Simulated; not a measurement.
# As_F in MgF2 (P4_2/mnm), charge +1, part 2 of 2

One charge state (+1) of a substitutional impurity in MgF2 (P4_2/mnm), run in a cell of 72 host atoms with 1 F taken out and 1 As put in.

Plane-wave PAW DFT, PBEsol; relaxation and single points of a defect supercell at fixed charge in a uniform background.

So far: Starting point; Relaxing the atoms, PBEsol.

## 3. Single point

Level of this step: plane-wave PAW DFT, PBEsol; single point of a charged defect supercell on the structure relaxed with PBEsol; PAW set soft_1.

Defect states can disperse in a cell of this size, so the energy is taken again at a 2×2×2 shifted mesh, on the relaxed structure. This run also reports how far each state near the gap is spread, and the spin density at the nuclei.

The sampling is now a 2×2×2 shifted mesh.

qp1_M3.point/input.yaml

```yaml
crystal:
  checkpoint: "../qp1_M3.relax.run"
  host: checkpoint
total_charge: 1
basis:
  ecutwfc: 420
  xc_grid: 2
hamiltonian:
  xc: pbesol
  pseudopotentials: { kind: paw, paw: { folder: soft_1 }, xc_functional: pbe }
kpoints:
  mp_grid: { grid: [2, 2, 2], shift: [0.5, 0.5, 0.5] }
magnetization:
  spin_polarized: true
  initial_magnetization: 3
  spin_locking: { lock_magnetization: hard }
scf:
  occupations: { method: fermi_dirac, width: 0.01 }
  max_iter: 80
output:
  forces: true
  eigenvalues: true
  charged_corrections:
    epsilon: [2.03, 2.03, 2.06]
    static_epsilon: [5.73, 5.73, 4.84]
    defect_position: [0.401731, 0.598269, 0.5]
  eigenstates: { localisation: true }
  populations: true
  efg: {}
checkpoint:
  read: "../qp1_M3.relax.run"
  write: "../qp1_M3.point.run"
  compress: false
  write_wavefunctions: false
  write_every: 100000
```

On the command line:

```console
$ dft run input.yaml --threads 4 --pin off --max-ram 15073MiB --backend cpu --events-out ev --progress --plain --runs-dir out
```

Numbers of over 12 decimals in the logs are rounded to 6 here.

The program printed:

```text
[...]
crystal.checkpoint: the structure is that of <dir>, a `relax` run, at its step 11: its result, under pbesol at a charge of 1 e; 72 atoms read, 0 with a starting moment; crystal.structure_sha256 for this input is
[...]
Crystal: 72 atoms, lattice volume = 791.292 Å³
Basis set: ecut = 420 eV, 15483 PW (Γ), exchange–correlation on 128×128×128 points (8 copies of the dense FFT grid, shifted against one another)
Bands: 365, of which v1, the nominal top of the filled ones, is band 292 counted from 1 (291 counted from 0)
Symmetry: 1 space group operations
[...]
k-points: 4 of 8 (time reversal used)
[...]
Stability of the state it starts from, as read at its close in the collinear treatment: not read negative (Ritz values of 1 − χ₀K, real part plus size of imaginary part, from 1.0 to 1.4, by its mixing steps under no symmetry); [...]
Starting moments: Σ|m| = 3 μB on 72 of 72 sites; this step starts from the density that it was given
[...]
iter 1 solved again at ethr=4.76e-8 eV; its pass at ethr=3.10e-3 eV (dr2=2.78e-4 eV) is discarded
[...]
SCF iter   4: F=-88442.164414 eV  HF=-88442.164414 eV  |F-HF|=1.12e-9  |Δ(HF+E_count)|=   8.83e-9  Δρ=5.42e-7 (↑5.42e-7 ↓5.15e-7)  dr2=2.00e-9  dr2_m=8.72e-10  M=3.000 μB ∫|m|=3.066 μB  ethr=7.69e-12  ⟨swp⟩=3.0  Hψ=6328  notcnv=0
SCF 1 converged in 4 iterations: F = -88442.164414 eV  dr2 = 2.00e-9
[...]
SCF converged after 4 iterations
Magnetization: 3.0000 μB (293.0000 up, 290.0000 down)
Absolute magnetization: 3.0484 μB (∫|ρ↑−ρ↓|, with the PAW one-centre terms)
[...]
Per-site moments (μB) at R_I (Å): [(0.000102122, 0.816457), (2.238569007918428e-5, 0.818560), (0.000321112, 0.820587), [... 69 left out ...]
Free energy (F): -88442.164414 eV
[...]
Internal energy: -88442.164414 eV  (E = F + TS)
E sigma→0 (E₀):  -88442.164414 eV
Fermi energy:    5.980478 (↑ 7.693702, ↓ 4.545479) eV
[...]
--- Forces (eV/Å), atoms counted from 1 ---
  atom   1  Mg    -0.00044015    -0.00063847     0.00035764
  atom   2  Mg    -0.00015766     0.00005021    -0.00000852
  [... 6 atoms left out ...]
  atom   9  F      0.00199991     0.00034175    -0.00127656
  [... 5 atoms left out ...]
  atom  15  F      0.00199826     0.00033486     0.00106747
  [... 9 atoms left out ...]
  atom  25  Mg    -0.01193630     0.00431950    -0.00006132
  [... 2 atoms left out ...]
  atom  28  As     0.00966850    -0.00880815    -0.00063847
  atom  29  F     -0.00077808     0.00099965     0.00014475
  [... 5 atoms left out ...]
  atom  35  F     -0.00066222     0.00135669    -0.00019915
  [... 12 atoms left out ...]
  atom  48  F      0.00222401    -0.00168540    -0.00000297
  [... 13 atoms left out ...]
  atom  62  Mg    -0.00124263     0.00184867     0.00335395
  [... 5 atoms left out ...]
  atom  68  Mg    -0.00109529     0.00168730    -0.00289683
  [... 2 atoms left out ...]
  atom  71  F      0.00272457    -0.00154407     0.00198762
  [... 1 atom left out ...]
  max |Σ_I F_I| component: 1.67e-5 eV/Å
--- PAW observables at the nuclei: V_zz in 10²¹ V/m², potentials from the cell's mean, atoms counted from 1 ---
  [... 16 lines on atoms farther from the defect left out ...]
  atom   9  F  V_zz =    -5.029734   η = 0.3927   by run symmetry: allowed
            electrostatic potential = -735.740829 V   contact ρ = 3114.795301 e/Å³   contact ρ_s (e/Å³): all electrons +0.100629, valence +0.119967
  [... 10 lines on atoms farther from the defect left out ...]
  atom  15  F  V_zz =    -5.029664   η = 0.3924   by run symmetry: allowed
[...]
atom  25  Mg V_zz =    +1.411352   η = 0.7279   by run symmetry: allowed
[...]
atom  28  As V_zz =    +1.282789   η = 0.8024   by run symmetry: allowed
[...]
atom  29  F  V_zz =    -4.560688   η = 0.1683   by run symmetry: allowed
[...]
atom  35  F  V_zz =    -4.560787   η = 0.1684   by run symmetry: allowed
[...]
atom  48  F  V_zz =    -5.788662   η = 0.0150   by run symmetry: allowed
[...]
atom  62  Mg V_zz =    +0.923108   η = 0.7365   by run symmetry: allowed
[...]
atom  68  Mg V_zz =    +0.923340   η = 0.7364   by run symmetry: allowed
[...]
atom  71  F  V_zz =    -4.736657   η = 0.3718   by run symmetry: allowed
[...]
F Makov-Payne    = n/a  (the rows are of the electrons' constant alone; dft place-levels tells what screens the charge)
[...]
--- Band table (eV; the first three rows and the last of 8) ---
[...]
[... further k-points left out ...]
--- Löwdin populations: 72 sites ---
  site symbol       q [e]    m [muB]
     0     Mg      8.3426     0.0002
     1     Mg      8.3415     0.0001
  [... 6 atoms left out ...]
     8      F      7.7714     0.0070
  [... 5 atoms left out ...]
    14      F      7.7714     0.0070
  [... 9 atoms left out ...]
    24     Mg      8.3638     0.0166
  [... 2 atoms left out ...]
    27     As     15.1197     2.4218
    28      F      7.7672     0.0141
  [... 5 atoms left out ...]
    34      F      7.7672     0.0142
  [... 12 atoms left out ...]
    47      F      7.7598     0.0289
  [... 13 atoms left out ...]
    61     Mg      8.3636     0.0193
  [... 5 atoms left out ...]
    67     Mg      8.3636     0.0193
  [... 2 atoms left out ...]
    70      F      7.7300     0.0664
  [... 1 atom left out ...]
  spilling = 0.004258 (of n_electrons = 583.000000)
```

Run time: 3.5 min. Hardware: 4 threads of Arm Neoverse V1, shared host; peak memory 5.4 GiB.

Under PBEsol at a 2×2×2 shifted mesh the largest force component on this structure is 0.01 eV/Å.

From eigenstates.tsv, first k-point; energies on the run's zero. The participation number counts the atoms that a state is spread over, of 72; bands count from 0.

```
spin  band  energy (eV)  occupation  participation  largest share on  share
down   284        2.150        1.00           22.1                F3   0.12
down   285        2.165        1.00           12.6               F24   0.17
down   286        2.197        1.00           22.9               F17   0.10
down   287        2.210        1.00           22.5               F18   0.09
down   288        2.275        1.00           19.9               F39   0.10
down   289        2.421        1.00           33.0               F39   0.06
down   290        6.671        0.00            3.3              As28   0.53
down   291        6.992        0.00            2.6              As28   0.61
down   292        7.005        0.00            2.7              As28   0.60
down   293       10.142        0.00           70.5               F45   0.02
down   294       11.311        0.00           56.6               F47   0.03
  up   287        2.201        1.00           20.0               F39   0.08
  up   288        2.268        1.00           19.2               F39   0.10
  up   289        2.411        1.00           31.5               F39   0.06
  up   290        5.083        1.00            3.5              As28   0.51
  up   291        5.277        1.00            2.7              As28   0.60
  up   292        5.288        1.00            2.7              As28   0.59
  up   293       10.101        0.00           70.6               F45   0.02
  up   294       11.268        0.00           57.0               F64   0.03
  up   295       11.319        0.00           55.9               F59   0.03
  up   296       11.422        0.00           58.7                F6   0.03
  up   297       12.173        0.00           55.2               F21   0.04
```

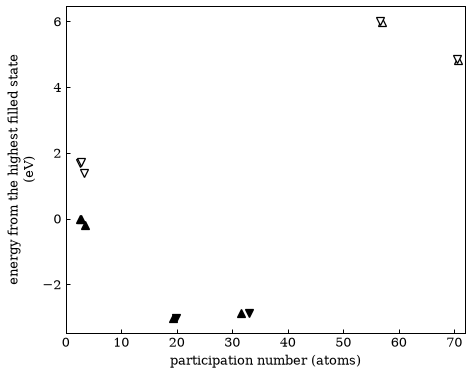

States next to the filling edge at the first k-point: energy against spread. Filled marks are occupied, open marks empty; triangles up and down are the spins.

Under PBEsol at the first k-point of a 2×2×2 shifted mesh, the highest filled state is spin up, spread over 3 of 72 atoms, and the lowest empty one, 1.38 eV above it, is spin down, spread over 3 of 72 atoms.

Valence electrons by atom (Löwdin), nearest atoms first, with the excess over far atoms of the same element, which can also hold differences between inequivalent host sites (the log counts sites from 0):

```
atom  distance from the centre (Å)  electrons  excess
As28                          0.79     15.120       -
Mg68                          2.33      8.364   0.022
Mg62                          2.34      8.364   0.022
Mg25                          2.46      8.364   0.022
 F48                          2.61      7.760  -0.015
 F15                          2.83      7.771  -0.003
  F9                          2.84      7.771  -0.003
 F35                          2.85      7.767  -0.007
```

The largest moments in the atoms' spheres: As28 1.16, F33 0.08, F27 0.08, F71 0.07, F65 0.07, F66 0.06 μB.

Contact couplings A = (2/3) μ0 ge μB gN μN ρs / (2S h), for each element's most abundant magnetic isotope:

```
atom  isotope  distance from the centre (Å)  contact spin density (e/Å³)  A (MHz)
 F71      19F                          2.95                        0.714    148.3
 F65      19F                          2.96                        0.713    148.2
 F33      19F                          2.96                        0.655    136.2
 F27      19F                          2.96                        0.655    136.1
 F66      19F                          3.40                        0.646    134.2
 F48      19F                          2.61                        0.408     84.7
 F34      19F                          3.00                        0.228     47.4
 F22      19F                          3.01                        0.228     47.3
 F35      19F                          2.85                        0.168     34.9
 F29      19F                          2.86                        0.168     34.8
```

From the caveats of place-levels on the PBEsol run of this state at a 2×2×2 shifted mesh, each cut to its opening words:

- charge +1 (3 μB): its displacements don't fall off away from the defect: farther atoms stand 0.074 Å off the host's places
- charge +1 (3 μB): flagged: stability check not made

## 4. Outcome

- charge: +1
- total moment: 3.00 μB, locked in the input
- energy gained in the first finished relaxation of this state as set up: 6.17 eV, from the randomly displaced start
- largest displacement from the ideal sites: 0.79 Å
- neighbours of As28: Mg 2.48, F 2.58, F 2.58, Mg 2.60, Mg 2.60, F 2.61, F 2.61, F 2.61 Å
- correction by place-levels, image charge and alignment (PBEsol): 0.65 eV
- move of As28 off its site: 0.79 Å
- highest filled state at the first k-point: spin up, spread over 3 of 72 atoms
- lowest empty state at the first k-point: 1.38 eV above it, spin down, spread over 3 of 72 atoms
- largest contact hyperfine coupling: 148 MHz (19F, F71)

At charge +1 the cell relaxes by 6.17 eV from its start (a figure that depends in part on that start) in its first finished relaxation; after the last one (PBEsol) atoms stand up to 0.79 Å from the ideal sites; at the first k-point the highest filled state is spread over 3 of 72 atoms and the lowest empty one lies 1.38 eV above it. place-levels (PBEsol) holds charge +1 at 3 μB (lowest) and 1 μB (0.05 eV over the lowest), and puts (+1/0) at 3.44 eV above the valence top, with a gap of 6.89 eV. The energy fell by 6.166 eV from the randomly displaced start; against the sites as typed, As28 ends farthest off, by 0.79 Å, once the mean shift is taken out. As28 ends 0.79 Å from where it was put, so the defect's name tells the start alone. Against a neutral run at the same places, place-levels reads the difference in charge as narrow (1.18 Å where it is widest against the cell, wide from 1.61 Å); the carrier so read can be that of either run. Keep in mind: PBEsol makes the gap too small and tends to spread out bound carriers.

[Logs are printed without paths, hosts, clocks, repeated set-up lines and the standing remarks that a program may print on its own settings, such as how far it seeks lower states.]

[Hosts, paths, dates, database ids (printed as entryN), source tags and the programs' standing remarks are cut or masked in the printed files.]

[A defect's name tells the site on which it was built; relaxed atoms can leave that site.]

[For some hosts the program warned that the k-mesh of the response run may be too coarse for force constants and the static dielectric constant; such warnings are not shown here.]
